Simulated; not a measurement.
# ScF3 (Pm-3m): equation of state with a fit in Python

Wanted for ScF3 (Pm-3m): an equation of state with a fit.

Computed with an electronic-structure code through its Python package. Level of theory: DFT LDA, plane waves, PAW.

### Step 1. The system

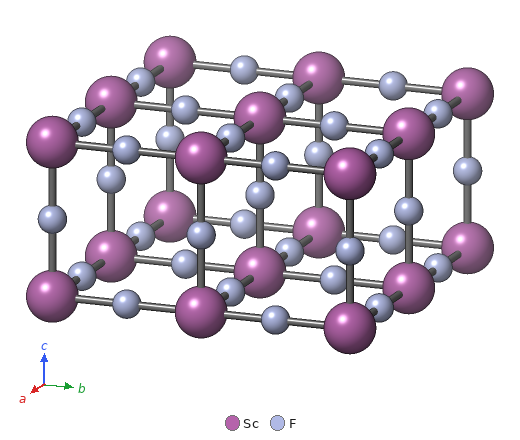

The structure that the script starts from, seen slightly off an axis (scandium pink, fluorine light blue). 2×2×1 cells are drawn. Atoms on cell faces are repeated.

The script holds or builds the structure itself.

### Step 2. The script

The input, eos_scf3.py:

```python
# -*- coding: utf-8 -*-
"""Equation of state of ScF3."""

import dft as az
import numpy as np
from scipy.optimize import curve_fit

VECTORS = np.array([
    [4.01245, 0.0, 0.0],
    [0.0, 4.01245, 0.0],
    [0.0, 0.0, 4.01245],
])
SITES = [
    ("Sc", [0.0, 0.0, 0.0]),
    ("F", [0.5, 0.0, 0.0]),
    ("F", [0.0, 0.5, 0.0]),
    ("F", [0.0, 0.0, 0.5]),
]


def make_crystal(cell):
    crystal = az.Crystal(lattice=az.Lattice.of(cell))
    for symbol, position in SITES:
        crystal = crystal.atom(symbol, position)
    return crystal

def vinet(v, e0, v0, b0, b1):
    eta = (v / v0) ** (1 / 3)
    return e0 + 2 * b0 * v0 / (b1 - 1) ** 2 * (2 - (5 + 3 * b1 * (eta - 1) - 3 * eta) * np.exp(-1.5 * (b1 - 1) * (eta - 1)))


def main():
    # scale the volume, keep shape and fractions
    volumes, energies = [], []
    for scale in np.linspace(0.9, 1.1, 9):
        cell = VECTORS * scale ** (1 / 3)
        calc = (
            make_crystal(cell).calculation()
            .functional("lda")
            .occupations("Fixed")
            .pseudopotentials("paw")
            .basis(500)
            .kpoints(6, 6, 6)
        )
        r = calc.run().report
        volumes.append(abs(np.linalg.det(cell)) / len(SITES))
        energies.append(r["free_energy_ev"] / len(SITES))
        print(f"V = {volumes[-1]:8.4f} A^3/atom  F = {energies[-1]:.5f} eV/atom")

    guess = (min(energies), volumes[int(np.argmin(energies))], 0.5, 4.5)
    (e0, v0, b0, b1), _ = curve_fit(vinet, np.array(volumes), np.array(energies), p0=guess, maxfev=20000)
    print(f"Vinet fit: V0 = {v0:.4f} A^3/atom, B0 = {160.21766 * b0:.1f} GPa, B1 = {b1:.2f}")
    print("largest residual", round(1000 * float(np.abs(vinet(np.array(volumes), e0, v0, b0, b1) - energies).max()), 3), "meV/atom")


if __name__ == "__main__":
    main()
```

### Step 3. Launch

Launch:

```sh
$ python eos_scf3.py
```

What it wrote:

```text
V =  14.5349 A^3/atom  F = -1119.42446 eV/atom
V =  14.9386 A^3/atom  F = -1119.44359 eV/atom
V =  15.3424 A^3/atom  F = -1119.45377 eV/atom
V =  15.7461 A^3/atom  F = -1119.45618 eV/atom
V =  16.1499 A^3/atom  F = -1119.45181 eV/atom
V =  16.5536 A^3/atom  F = -1119.44157 eV/atom
V =  16.9574 A^3/atom  F = -1119.42620 eV/atom
V =  17.3611 A^3/atom  F = -1119.40639 eV/atom
V =  17.7649 A^3/atom  F = -1119.38271 eV/atom
Vinet fit: V0 = 15.6793 A^3/atom, B0 = 106.6 GPa, B1 = 4.38
largest residual 0.01 meV/atom
```

It took 11 s on 1 thread of Arm Neoverse V2, shared host; peak memory 0.44 GiB.

### Step 4. Run by run

The 9 runs, in the order started:

| run | volume (Å³/atom) | energy from run 4 (meV/atom) | gap on the mesh (eV) | SCF cycles | CPU time (s) |
| --- | --- | --- | --- | --- | --- |
| 1 | 14.535 | 31.71 | 6.73 | 6 | 0.99 |
| 2 | 14.939 | 12.58 | 6.60 | 6 | 0.93 |
| 3 | 15.342 | 2.40 | 6.47 | 6 | 0.94 |
| 4 | 15.746 | 0.00 | 6.34 | 6 | 0.95 |
| 5 | 16.150 | 4.36 | 6.21 | 7 | 1.1 |
| 6 | 16.554 | 14.61 | 6.09 | 7 | 1.1 |
| 7 | 16.957 | 29.97 | 5.96 | 7 | 1.1 |
| 8 | 17.361 | 49.79 | 5.84 | 7 | 1.1 |
| 9 | 17.765 | 73.47 | 5.72 | 7 | 1.2 |

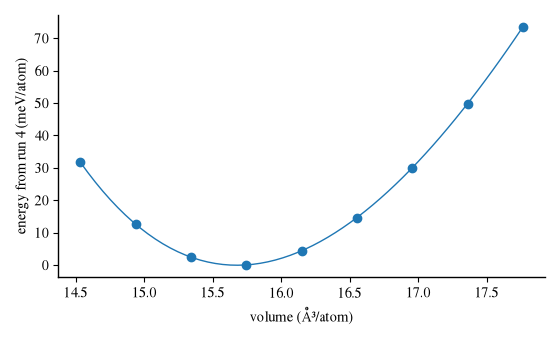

Energy against volume; the line is a third-order Birch-Murnaghan fit.

### Step 5. Outcome

```
                      quantity           value
                 runs compared               9
               range of energy  73.47 meV/atom
lowest point, volume (Å³/atom)          15.746
      equilibrium volume (fit)   15.68 Å³/atom
            bulk modulus (fit)         106 GPa
```

**Reading.** A third-order Birch-Murnaghan fit through the 9 points (the script's own form differs a little) has its minimum at 15.68 Å³ an atom, 2.9 % below the typed cell, with a bulk modulus of 106 GPa and dB/dP = 4.4. From that minimum the energy rises by 31.8 meV an atom on the compressed side and 73.6 meV on the expanded side. Reading the output:
- The run is spin-unpolarised.
